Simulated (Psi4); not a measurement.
# H2O2 (SMILES OO), run twice

Wanted: a single-point energy of H2O2, BCCD/6-311+G**.

The results are computed with Psi4 1.11.

**What is known from experiment.**

Hydrogen peroxide is a twisted chain in which a single O–O bond joins two hydroxyl groups turned out of a common plane. In the gas the O–O bond is 1.4518 ± 0.0006 Å long and the O–H bond 0.962 ± 0.001 Å, with an H–O–O angle of 100.0 ± 0.1° and a dihedral angle of 113.7 ± 0.2° [2]. These are equilibrium parameters, fitted to the rotational constants of HOOH, HOOD and DOOD after coupled-cluster corrections for vibration [2]. They can be compared directly with a computed minimum, though they are not wholly independent of theory.

The measured rotational constants describe the vibrating molecule. For the ground state of HOOH, A, B and C are 301730.35, 26168.41 and 25158.11 MHz, and for DOOD 165084.51, 23328.73 and 22018.50 MHz, all quoted from earlier work [2]. Vibrational averaging places them below the constants of the static equilibrium structure, so a calculation at the minimum should give larger ones.

The two hydroxyl groups can also tunnel through the trans barrier between mirror-image forms, which splits the ground state. In HOOD, studied by submillimetre and far-infrared spectroscopy in a flowing gas of mixed isotopologues at room temperature, the splitting is 173461.54 ± 0.02 MHz [2], or roughly 6 cm⁻¹. The fit includes interaction between the two sublevels and gives each its own constants: A, B and C are 212836.71, 24848.38 and 23397.99 MHz in the lower, and 212665.34, 24812.97 and 23447.92 MHz in the upper, with fit uncertainties below 0.1 MHz [2]. A static calculation has no such splitting; it appears only when the torsional motion is solved on the potential. It also depends strongly on isotope, and in HOOH is roughly twice as large.

The infrared bands belong to H₂O₂ in ices and are doubtful as frequencies of the free molecule. After electron-irradiated water ice had been warmed to 170 K and most of the water had sublimed, the residue showed the asymmetric bend at 1389 cm⁻¹, the symmetric bend at 1454 cm⁻¹ and their combination at 2848 cm⁻¹ [3]. In the crystalline water ice at 12 K the combination band lay at 2851 ± 2 cm⁻¹ and was about 45 cm⁻¹ wide [3]. Hydrogen bonding stiffens the bends, the asymmetric one most, and so puts them well above their gas-phase positions. H₂¹⁸O₂, formed at 10 K in an ice grown from acetylene, ¹⁸O₂ and hydrogen atoms, absorbed at 832 and 1384 cm⁻¹ in reflection–absorption spectra [1]; the lower band is probably the O–O stretch.

Sources

[1] "Formation of complex molecules in translucent clouds: Acetaldehyde, vinyl alcohol, ketene, and ethanol via nonenergetic processing of C2H2 ice" (2020, arXiv:2002.06971)
[2] "Accidental Interaction in the Torsional Spectrum of Singly Deuterated Hydrogen Peroxide HOOD" (2021, arXiv:2105.09186)
[3] "Formation of Hydrogen, Oxygen, and Hydrogen Peroxide in Electron Irradiated Crystalline Water Ice" (2005, arXiv:astro-ph/0511548)

This is context; the session makes no direct comparison.

### 1 The molecule

H2O2: 4 atoms, total charge 0, spin state singlet. SMILES: `OO`. The coordinates come from a PBE0-D4/def2-TZVP relaxation.

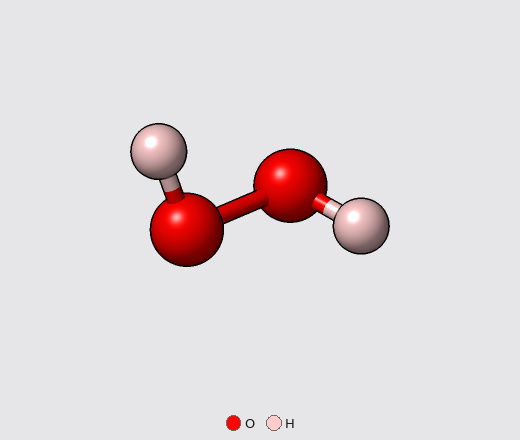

The structure, seen from a chosen angle (oxygen red, hydrogen pink).

### 2 Try one

Input file run.py:

```python
import psi4

psi4.set_memory(1600000000)
psi4.set_num_threads(1)
psi4.set_output_file('psi4.out', False)

molecule = psi4.geometry("""
0 1
O     -0.486800    -0.581100     0.030600
O      0.048300     0.728400     0.206900
H      0.186400    -1.117000     0.467400
H      0.252100     0.969800    -0.704900
units bohr
""")

psi4.set_options({
    'scf_type': 'pk',
    'maxiter': 60,
})

result, w = psi4.energy('bccd/6-311+G**', return_wfn=True)
print(f'bccd/6-311+G** energy: {result:.10f} Eh')
```

Started as:

```console
python run.py
```

psi4.out:

```text
[...]
  Running in c1 symmetry.
[...]
  Nuclear repulsion =   70.454883585235279
[...]
  Multiplicity = 1
[...]
  Nalpha       = 9
  Nbeta        = 9
[...]
    Number of basis functions: 56
[...]
   @RHF iter   1:  -147.56931465975117    4.86223e+00   1.61760e-02 DIIS/ADIIS
[...]
   @RHF iter  12:  -147.79880068463484   -1.02318e-12   2.66486e-09 DIIS
[...]
    Orbital Energies [Eh]
    ---------------------
    Doubly Occupied:
       1A    -20.655885     2A    -20.631806     3A     -2.399172
       4A     -1.569258     5A     -1.303588     6A     -1.020081
       7A     -0.992865     8A     -0.396242     9A     -0.272916
[...]
  @RHF Final Energy:  -147.79880068463484
   => Energetics <=
    Nuclear Repulsion Energy =             70.4548835852352795
    One-Electron Energy =                -338.0237445990779861
    Two-Electron Energy =                 119.7700603292078654
    Total Energy =                       -147.7988006846348412
[...]
 Multipole Moments:
 ------------------------------------------------------------------------------------
     Multipole            Electronic (a.u.)      Nuclear  (a.u.)        Total (a.u.)
 ------------------------------------------------------------------------------------
 L = 1.  Multiply by 2.5417464519 to convert [e a0] to [Debye]
 Dipole X            :          0.0910087            0.4091482            0.5001568
 Dipole Y            :         -0.0305286           -0.1373935           -0.1679221
 Dipole Z            :         -0.0492667           -0.2216025           -0.2708692
 Magnitude           :                                                    0.5930639
[...]
      * MP2 total energy                      = -148.202191055489692
[...]
      * CCSD total energy                     = -148.210204443803775
[...]
      * MP2 total energy                      = -148.206530690466138
[...]
      * CCSD total energy                     = -148.209732833901768
[...]
      * MP2 total energy                      = -148.206509831145013
[...]
      * CCSD total energy                     = -148.209736686133539
[...]
```

On the terminal:

```text
bccd/6-311+G** energy: -148.2097366861 Eh
```

Wall time 19 s (1 thread of Intel Xeon Platinum 8375C at 2.90GHz (Ice Lake), shared host); peak memory 0.31 GiB.

### 3 Reading the log

The program ended normally, but the settings are unsound, so its numbers aren't properties of the molecule.

The fault: the coordinates are read in the wrong unit, so the molecule is scaled by the ratio of bohr to ångström. As the program read them, the closest atoms are 0.51 Å apart, against 0.96 Å in the sound input.

### 4 Second attempt

Input file h2o2.xyz:

```xyz
4
H2O2
O     -0.486800    -0.581100     0.030600
O      0.048300     0.728400     0.206900
H      0.186400    -1.117000     0.467400
H      0.252100     0.969800    -0.704900
```

Input file job.py:

```python
import psi4

psi4.set_memory(1600000000)
psi4.set_num_threads(1)
psi4.set_output_file('psi4.out', False)

with open('h2o2.xyz') as f:
    atoms = ''.join(f.readlines()[2:])
molecule = psi4.geometry('0 1\n' + atoms + '')

psi4.set_options({
    'scf_type': 'pk',
})

e_tot, wfn = psi4.energy('bccd/6-311+G**', molecule=molecule, return_wfn=True)
print('E =', round(e_tot, 9))
```

Started as:

```console
python job.py
```

psi4.out:

```text
[...]
  Running in c1 symmetry.
[...]
  Nuclear repulsion =   37.283118773714371
[...]
  Multiplicity = 1
[...]
  Nalpha       = 9
  Nbeta        = 9
[...]
    Number of basis functions: 56
[...]
   @RHF iter   1:  -150.77346971432200   -7.26625e-01   6.06719e-03 DIIS/ADIIS
[...]
   @RHF iter  12:  -150.82338337680153   -3.69482e-13   6.40069e-09 DIIS
[...]
    Orbital Energies [Eh]
    ---------------------
    Doubly Occupied:
       1A    -20.632747     2A    -20.632437     3A     -1.493183
       4A     -1.215485     5A     -0.725358     6A     -0.716920
       7A     -0.619290     8A     -0.519607     9A     -0.486252
[...]
  @RHF Final Energy:  -150.82338337680153
   => Energetics <=
    Nuclear Repulsion Energy =             37.2831187737143708
    One-Electron Energy =                -282.1304466455420084
    Two-Electron Energy =                  94.0239444950261287
    Total Energy =                       -150.8233833768015302
[...]
 Multipole Moments:
 ------------------------------------------------------------------------------------
     Multipole            Electronic (a.u.)      Nuclear  (a.u.)        Total (a.u.)
 ------------------------------------------------------------------------------------
 L = 1.  Multiply by 2.5417464519 to convert [e a0] to [Debye]
 Dipole X            :         -0.0989298            0.7731780            0.6742482
 Dipole Y            :          0.0332470           -0.2596362           -0.2263891
 Dipole Z            :          0.0536007           -0.4187680           -0.3651673
 Magnitude           :                                                    0.7995060
[...]
      * MP2 total energy                      = -151.279983871023205
[...]
      * CCSD total energy                     = -151.290270038569446
[...]
      * MP2 total energy                      = -151.291221942268010
[...]
      * CCSD total energy                     = -151.289325890718402
[...]
      * MP2 total energy                      = -151.291215326893280
[...]
      * CCSD total energy                     = -151.289326336783404
[...]
```

Standard output:

```text
E = -151.289326337
```

Wall time 16 s (1 thread of Intel Xeon Platinum 8375C at 2.90GHz (Ice Lake), shared host); peak memory 0.31 GiB.

### 5 Outcome

Level: BCCD/6-311+G**.

| quantity | value |
| --- | --- |
| total energy | -151.28933 Eh |
| HOMO energy (Hartree–Fock orbitals) | -13.23 eV |
| LUMO energy (Hartree–Fock orbitals) | 3.81 eV |
| HOMO–LUMO gap (Hartree–Fock orbitals) | 17.04 eV |
| correlation energy | -465.9 mEh |

The first attempt's energy was +83.800 eV off this one.
